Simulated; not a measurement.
# GaP: from ε₂ to the dielectric constant ε∞

GaP in the cubic space group F4̄3m, with a = 5.451 Å. The program computed the response with PBE and spin–orbit coupling, for independent particles, on a mesh of 10 × 10 × 10 k-points with the bands interpolated in between, with Gaussian lines of 0.17 eV full width.

All transitions between bands add to the electrons' share of the dielectric constant, ε∞, each weighted by the inverse of its energy.

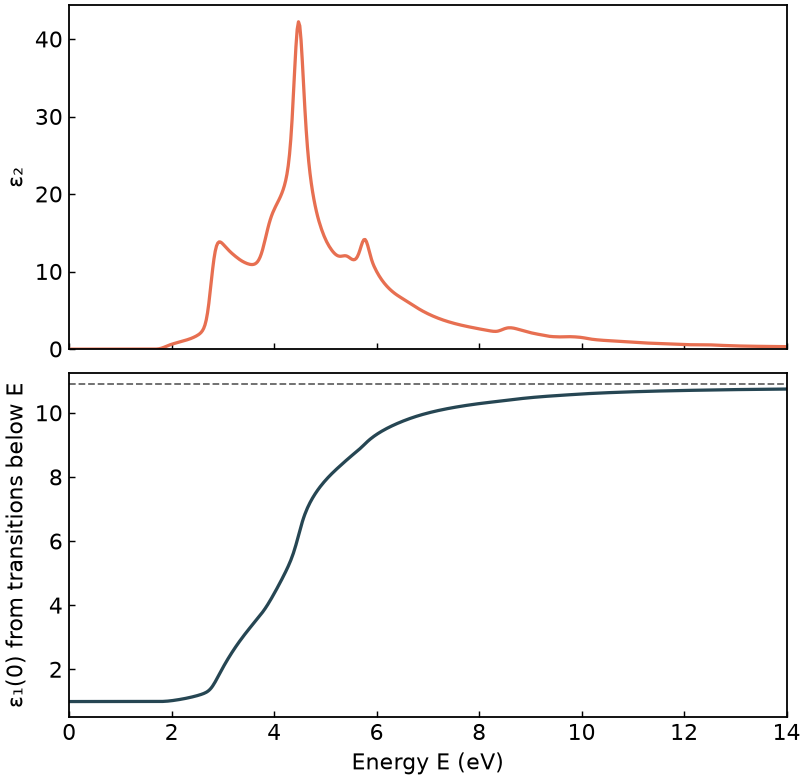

The lower curve adds up the transitions by ε₁(0) = 1 + (2/π) ∫ ε₂(E)/E dE, from zero to the energy on the axis. The dashed line marks where the run's own curve of ε₁ starts, 10.89. Half of what exceeds 1 is reached at 4.4 eV; transitions above 8 eV add 0.60. The integral ends at 10.75, so a small part comes from transitions beyond the plot. Weighted with E instead of 1/E, the same integral counts electrons: up to 14 eV it comes to 7.0 electrons for each GaP.

Without local fields ε∞ as a rule comes out larger than with them. The attraction between electron and hole is left out; it would move strength to lower energies. PBE as a rule gives too small a gap, and with it too large a dielectric constant.

Measured cost: 87 s on 2 threads of Intel Xeon at 2.80GHz (Skylake/Cascade Lake), shared host (SCF, optical response and bands, PBE, spin-orbit, GaP, 2 atoms, k-mesh 7×7×7, cutoff 420 eV, dense mesh 10×10×10).
